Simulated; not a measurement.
# V_Al (0) in a 96-atom cell of AlN (P6_3mc), part 2 of 3

How does the lattice of AlN (P6_3mc) respond to V_Al at charge 0, and which states lie at the filling edge? The model is a cell of 96 host atoms with 1 Al taken out.

Plane-wave PAW DFT, PBE; relaxation and single points of a defect supercell.

So far: Set-up; Relaxing the atoms, PBE.

**2. Relaxing the atoms, PBE (continued)**

Level of this step: plane-wave PAW DFT, PBE; relaxation of all atoms of a defect supercell.

Relaxation path:

```tsv
step	energy less that of the first step (eV)	largest force component (eV/Å)
1	0.0000	1.9815
2	-2.0824	1.0310
3	-2.8987	0.1080
4	-2.9037	0.0246
5	-2.9041	0.0151
6	-2.9041	0.0025
```

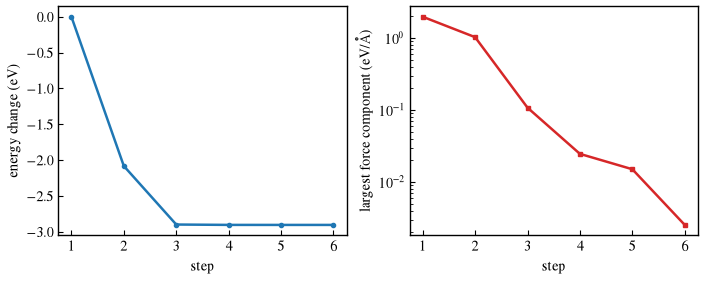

Energy and largest force along the relaxation.

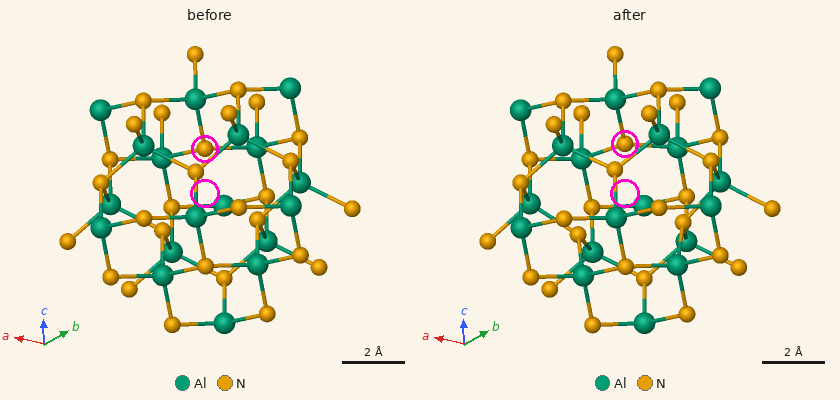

Before and after: the atoms that start within 5 Å of the centre. N91, which moves most, is ringed if it is among them. A ring with no atom in it marks the empty centre.

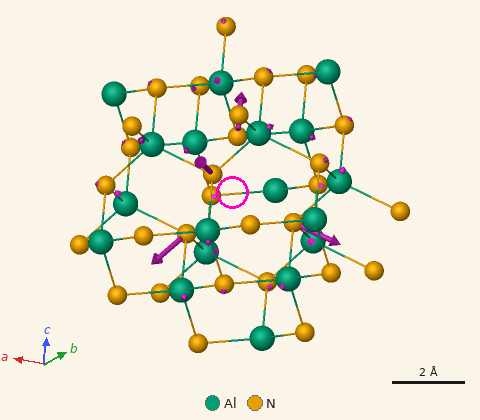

Displacements in the relaxation from the typed sites near the centre, exaggerated, the mean shift taken out; the longest in the cell stands for 0.22 Å. A ring marks the centre wherever it is empty.

The atoms that moved most (Å, from the sites as typed, ahead of the random displacement, the mean shift of all atoms taken out):

```tsv
atom	dx	dy	dz	length
N91	0.000	0.000	0.216	0.216
N83	0.000	0.198	-0.061	0.207
N81	-0.172	-0.099	-0.061	0.207
N82	0.172	-0.099	-0.061	0.207
Al88	0.000	0.000	-0.036	0.036
Al28	0.029	0.000	0.016	0.034
Al54	-0.029	0.000	0.016	0.033
Al30	0.014	-0.025	0.016	0.033
```

The largest force component ends at 0.0025 eV/Å, within the tolerance of 0.01 eV/Å. The energy fell by 2.90 eV, counted from the randomly displaced start.

The atoms nearest to the centre after the run:

```tsv
atom	distance (Å)
N82	2.109
N81	2.112
N83	2.113
N91	2.126
Al85	3.093
Al84	3.095
Al86	3.095
Al74	3.107
Al73	3.108
Al75	3.109
N79	3.128
Al52	3.143
Al77	3.144
Al30	3.145
Al28	3.146
Al76	3.147
```

**3. Single point on the relaxed structure**

This run also reports how far each state near the gap is spread, and the spin density at the nuclei.

q0_M3.point/input.yaml

```yaml
crystal:
  checkpoint: "../q0_M3.relax_smeared.run"
  host: checkpoint
basis:
  ecutwfc: 420
  xc_grid: 2
hamiltonian:
  xc: pbe
kpoints:
  mp_grid: { grid: [1, 1, 1] }
magnetization:
  spin_polarized: true
  initial_magnetization: 3
  spin_locking: { lock_magnetization: hard }
scf:
  occupations: { method: fermi_dirac, width: 0.01 }
  max_iter: 80
output:
  forces: true
  eigenvalues: true
  charged_corrections:
    epsilon: [4.48, 4.48, 4.7]
    static_epsilon: [8.29, 8.29, 9.84]
    defect_position: [0.666667, 0.666667, 0.500109]
  eigenstates: { localisation: true }
  populations: true
  efg: {}
  band_densities: [{ bands: [v1, v1] }, { bands: [c1, c1] }]
  write_density: true
  write_potential: true
  volumetric_format: npy
  elf: true
checkpoint:
  read: "../q0_M3.relax_smeared.run"
  write: "../q0_M3.point.run"
  compress: false
  write_wavefunctions: false
  write_every: 100000
```

The run is started by

```bash
> dft run input.yaml --threads 4 --pin off --max-ram 9420MiB --backend cpu --events-out ev --progress --plain --runs-dir out
```

Numbers of over 12 decimals in the logs are rounded to 6 here.

The log of the run:

```text
[...]
Warning: the atoms were moved onto the symmetric positions of the space group found under crystal.symmetry.tolerance 1.0e-5 (fractional; [...]
Warning: checkpoint.read: the run can stay near the saved state's solution: 55 site(s) moved relative to the saved geometry (max |Δs| = 4.297e-6 fractional); [...]
crystal.checkpoint: the structure is that of <dir>, a `relax` run, at its step 6: its result, under pbe at a charge of 0 e; 95 atoms read, 0 with a starting moment; crystal.structure_sha256 for this input is
[...]
Crystal: 95 atoms, lattice volume = 1021.939 Å³
Basis set: ecut = 420 eV, 20001 PW (Γ), exchange–correlation on 150×150×144 points (8 copies of the dense FFT grid, shifted against one another)
Bands: 287, of which v1, the nominal top of the filled ones, is band 191 counted from 1 (190 counted from 0)
Symmetry: 6 space group operations
[...]
k-points: 1
[...]
Starting moments: Σ|m| = 3 μB on 95 of 95 sites; this step starts from the density that it was given
[...]
iter 1 solved again at ethr=7.28e-8 eV; its pass at ethr=3.10e-3 eV (dr2=2.77e-4 eV) is discarded
SCF iter   1: F=—  HF=-43817.200628 eV  |F-HF|=—  |Δ(HF+E_count)|=         —  Δρ=2.18e-6 (↑2.01e-6 ↓2.18e-6)  dr2=5.63e-8  dr2_m=2.98e-8  M=3.000 μB ∫|m|=3.233 μB  β_m=0.30  ethr=7.28e-8  ⟨swp⟩=11.0  Hψ=4611  notcnv=0
eigensolver tolerance schedule: the retry pair's looser diagonalisation over-reported the residual by 4921.61 of it (diagonalisation noise at 0.13 of the residual, at the tolerance the schedule requests for it); [...]
[...]
SCF iter   2: F=—  HF=-43817.201704 eV  |F-HF|=—  |Δ(HF+E_count)|=   1.08e-3  Δρ=1.37e-6 (↑1.29e-6 ↓1.37e-6)  dr2=1.01e-8  dr2_m=1.46e-8  M=3.000 μB ∫|m|=3.233 μB  β_m=0.46  ethr=1.48e-11  ⟨swp⟩=13.0  Hψ=4163  notcnv=0
SCF iter   3: F=-43817.201704 eV  HF=-43817.201704 eV  |F-HF|=2.76e-9  |Δ(HF+E_count)|=   1.67e-8  Δρ=5.10e-7 (↑4.72e-7 ↓5.10e-7)  dr2=1.77e-9  dr2_m=1.92e-9  M=3.000 μB ∫|m|=3.233 μB  ethr=2.64e-12  ⟨swp⟩=6.0  Hψ=2327  notcnv=0
SCF 1 converged in 3 iterations: F = -43817.201704 eV  dr2 = 1.77e-9
[...]
SCF converged after 3 iterations
Magnetization: 3.0000 μB (192.0000 up, 189.0000 down)
Absolute magnetization: 3.2390 μB (∫|ρ↑−ρ↓|, with the PAW one-centre terms)
[...]
Per-site moments (μB) at R_I (Å): [(-1.137688041852369e-5, 0.784046), (-1.1376880418519021e-5, 0.784046), (4.346521326829251e-5, 0.783943), [... 92 left out ...]
Free energy (F): -43817.201704 eV
[...]
Internal energy: -43817.201704 eV  (E = F + TS)
E sigma→0 (E₀):  -43817.201704 eV
Fermi energy:    7.204328 (↑ 8.799279, ↓ 7.203288) eV
[...]
--- Forces (eV/Å), atoms counted from 1 ---
  atom   1  Al     0.00010014    -0.00014094    -0.00030307
  atom   2  Al    -0.00010014    -0.00014094    -0.00030307
  [... 70 atoms left out ...]
  atom  73  Al    -0.00044524    -0.00025706    -0.00109105
  atom  74  Al     0.00044524    -0.00025706    -0.00109105
  atom  75  Al    -0.00000000     0.00051412    -0.00109105
  [... 5 atoms left out ...]
  atom  81  N     -0.00046051    -0.00026587    -0.00013327
  atom  82  N      0.00046051    -0.00026587    -0.00013327
  atom  83  N     -0.00000000     0.00053175    -0.00013327
  atom  84  Al     0.00160999     0.00092953     0.00097523
  atom  85  Al    -0.00160999     0.00092953     0.00097523
  atom  86  Al     0.00000000    -0.00185905     0.00097523
  [... 4 atoms left out ...]
  atom  91  N     -0.00000000     0.00000000    -0.00160144
  [... 4 atoms left out ...]
  max |Σ_I F_I| component: 5.13e-4 eV/Å
--- PAW observables at the nuclei: V_zz in 10²¹ V/m², potentials from the cell's mean, atoms counted from 1 ---
  [... 144 lines on atoms farther from the defect left out ...]
  atom  73  Al V_zz =    -0.816903   η = 0.7574   by run symmetry: allowed
            electrostatic potential = -1230.808782 V   contact ρ = 10081.474241 e/Å³   contact ρ_s (e/Å³): all electrons -0.095726, valence -0.096917
  atom  74  Al V_zz =    -0.816903   η = 0.7574   by run symmetry: allowed
[...]
atom  75  Al V_zz =    -0.816903   η = 0.7574   by run symmetry: allowed
[...]
atom  81  N  V_zz =    +7.489733   η = 0.0459   by run symmetry: allowed
[...]
atom  82  N  V_zz =    +7.489733   η = 0.0459   by run symmetry: allowed
[...]
atom  83  N  V_zz =    +7.489733   η = 0.0459   by run symmetry: allowed
[...]
atom  84  Al V_zz =    +1.317721   η = 0.5017   by run symmetry: allowed
[...]
atom  85  Al V_zz =    +1.317721   η = 0.5017   by run symmetry: allowed
[...]
atom  86  Al V_zz =    +1.317721   η = 0.5017   by run symmetry: allowed
[...]
atom  91  N  V_zz =    +6.930109   η = 0.0000   by run symmetry: allowed
[...]
--- Band table (eV) ---
[...]
--- Löwdin populations: 95 sites ---
  site symbol       q [e]    m [muB]
     0     Al      1.9066    -0.0012
     1     Al      1.9066    -0.0012
  [... 70 atoms left out ...]
    72     Al      1.9016    -0.0093
    73     Al      1.9016    -0.0093
    74     Al      1.9016    -0.0093
  [... 5 atoms left out ...]
    80      N      5.7959     0.6598
    81      N      5.7959     0.6598
    82      N      5.7959     0.6598
    83     Al      1.8994    -0.0124
    84     Al      1.8994    -0.0124
    85     Al      1.8994    -0.0124
  [... 4 atoms left out ...]
    90      N      5.8192     0.6071
  [... 4 atoms left out ...]
  spilling = 0.007951 (of n_electrons = 381.000000)
--- Band densities, each state counted as filled ---
  window                                       electrons  max residual (eV)  cut levels
  bands: [v1, v1]                    1.000000 + 1.000000             8.3e-5           2
  bands: [c1, c1]                    1.000000 + 1.000000             9.6e-5           0
```

Elapsed: 28 s, on 4 threads of Arm Neoverse V1, shared host; peak memory 1.8 GiB.

The column dr2 measures how far the density is from self-consistency, as an energy; F and HF (Harris–Foulkes) agree once it is small.

States next to the filling edge at the first k-point, on the run's own zero (eigenstates.tsv). The participation number counts the atoms that a state is spread over, of 95; bands count from 0.

```tsv
spin	band	energy (eV)	occupation	participation	largest share on	share
down	183	6.265	1.00	37.2	N83	0.07
down	184	6.265	1.00	37.2	N80	0.06
down	185	6.526	1.00	59.1	N31	0.03
down	186	6.526	1.00	59.1	N71	0.02
down	187	6.686	1.00	57.3	N79	0.03
down	188	6.763	1.00	13.1	N91	0.15
down	189	7.653	0.00	3.9	N83	0.46
down	190	7.653	0.00	3.9	N81	0.40
down	191	7.657	0.00	3.9	N91	0.49
down	192	10.878	0.00	93.5	N20	0.01
down	193	11.871	0.00	80.7	Al29	0.02
up	186	6.365	1.00	17.2	N83	0.21
up	187	6.365	1.00	17.2	N81	0.15
up	188	6.385	1.00	7.1	N91	0.36
up	189	6.545	1.00	44.7	N83	0.07
up	190	6.545	1.00	44.7	N82	0.07
up	191	6.749	1.00	49.1	N91	0.07
up	192	10.850	0.00	93.7	N79	0.01
up	193	11.865	0.00	80.5	Al53	0.03
up	194	11.865	0.00	80.5	Al29	0.03
up	195	12.048	0.00	62.8	Al13	0.03
up	196	12.057	0.00	72.3	Al1	0.02
```

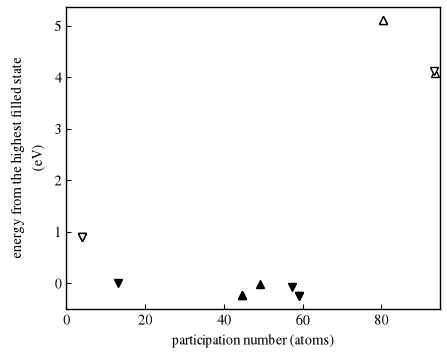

States next to the filling edge at the first k-point: energy against spread. Filled marks are occupied, open marks empty; triangles up and down are the spins.

Under PBE at the zone centre alone, the highest filled state is spin down, spread over 13 of 95 atoms, and the lowest empty one, 0.89 eV above it, is spin down, spread over 4 of 95 atoms.

Löwdin populations of the atoms near the centre, and their excess over far atoms of the same element, which can also hold differences between inequivalent host sites (the log counts sites from 0):

```tsv
atom	distance from the centre (Å)	electrons	excess
N82	2.11	5.796	-0.232
N81	2.11	5.796	-0.232
N83	2.11	5.796	-0.232
N91	2.13	5.819	-0.209
Al85	3.09	1.899	-0.009
Al84	3.09	1.899	-0.009
Al86	3.09	1.899	-0.009
Al74	3.11	1.902	-0.007
```

The largest moments in the atoms' spheres: N81 0.44, N83 0.44, N82 0.44, N91 0.41, N35 0.03, N36 0.03 μB.

Contact couplings A = (2/3) μ0 ge μB gN μN ρs / (2S h), for each element's most abundant magnetic isotope:

```tsv
atom	isotope	distance from the centre (Å)	contact spin density (e/Å³)	A (MHz)
N81	14N	2.11	0.467	7.4
N82	14N	2.11	0.467	7.4
N83	14N	2.11	0.467	7.4
N91	14N	2.13	0.400	6.4
Al84	27Al	3.09	-0.106	-6.1
Al85	27Al	3.09	-0.106	-6.1
Al86	27Al	3.09	-0.106	-6.1
Al28	27Al	3.15	-0.105	-6.1
Al30	27Al	3.14	-0.105	-6.1
Al52	27Al	3.14	-0.105	-6.1
```

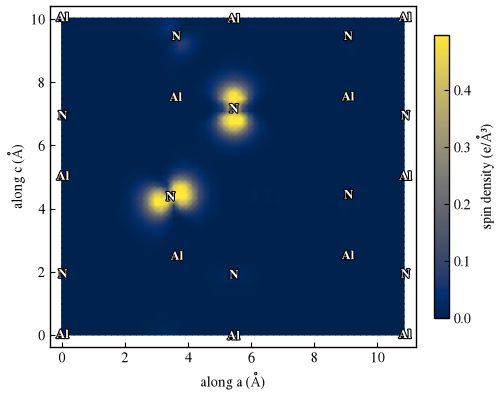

Spin density in the ac plane at fractional y = 0.667, through the centre, with atoms of Al and N within 0.45 Å of it.

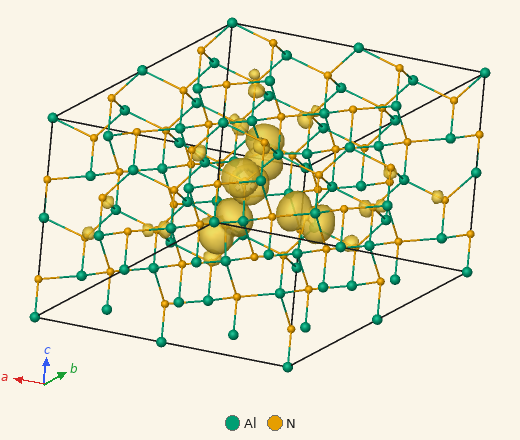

Surface of spin density = 0.032 e/Å³, which holds about 70 % of the integral of its size.

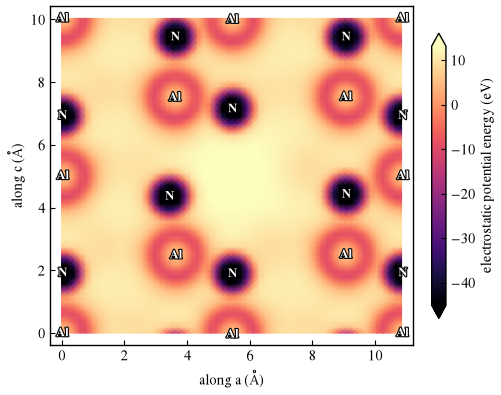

Electrostatic potential energy in the ac plane at fractional y = 0.667, through the centre, with atoms of Al and N within 0.45 Å of it. With pseudopotentials it is smooth inside the atoms' cores, unlike the true potential.

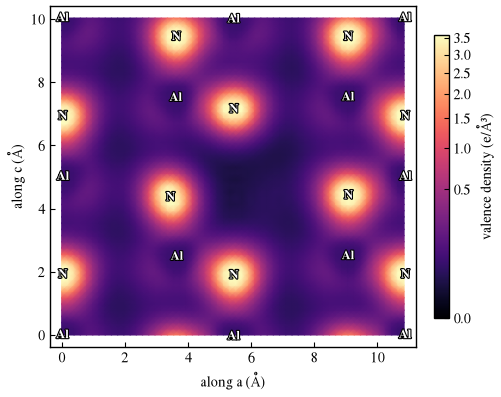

Valence density in the ac plane at fractional y = 0.667, through the centre, with atoms of Al and N within 0.45 Å of it. It is the smooth field of the valence electrons, not physical close to the nuclei. The colour scale is stretched toward low values.

(Continued in part 3 of 3.)

[Logs are printed without paths, hosts, clocks, repeated set-up lines and the standing remarks that a program may print on its own settings, such as how far it seeks lower states.]

[Hosts, paths, dates, database ids (printed as entryN), source tags and the programs' standing remarks are cut or masked in the printed files.]

[A defect's name tells the site on which it was built; relaxed atoms can leave that site.]

[For some hosts the program warned that the k-mesh of the response run may be too coarse for force constants and the static dielectric constant; such warnings are not shown here.]
